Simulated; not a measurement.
# A sum rule for GaAs

GaAs in the cubic space group F4̄3m, a = 5.654 Å. The run used PBEsol, for independent particles, on a mesh of 10 × 10 × 10 k-points with the bands interpolated in between, with Gaussian lines of 0.17 eV full width.

By the Kramers–Kronig relation, ε₂ at all energies fixes ε₁ at zero, which with the ions held still is ε∞.

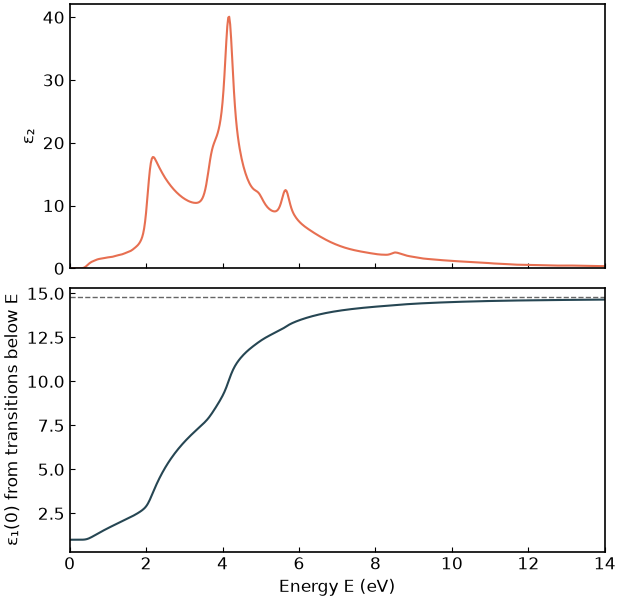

The lower curve adds up the transitions by ε₁(0) = 1 + (2/π) ∫ ε₂(E)/E dE, from zero to the energy on the axis. The dashed line marks where the run's own curve of ε₁ starts, 14.82. Half of what exceeds 1 is reached at 3.6 eV; transitions above 8 eV add 0.58. The integral ends at 14.65, so a small part comes from transitions beyond the plot. Weighted with E instead of 1/E, the same integral counts electrons: up to 14 eV it comes to 7.5 electrons for each GaAs.

Local fields, left out here, as a rule lower ε∞. Since PBEsol tends to underestimate gaps, a measured ε∞ is probably lower.

Values given without a source come from calculations.

Run time: 7 s on 4 threads of Intel Xeon Platinum 8375C at 2.90GHz (Ice Lake), shared host (SCF, optical response and bands, PBEsol, GaAs, 2 atoms, k-mesh 7×7×7, cutoff 420 eV, dense mesh 10×10×10).
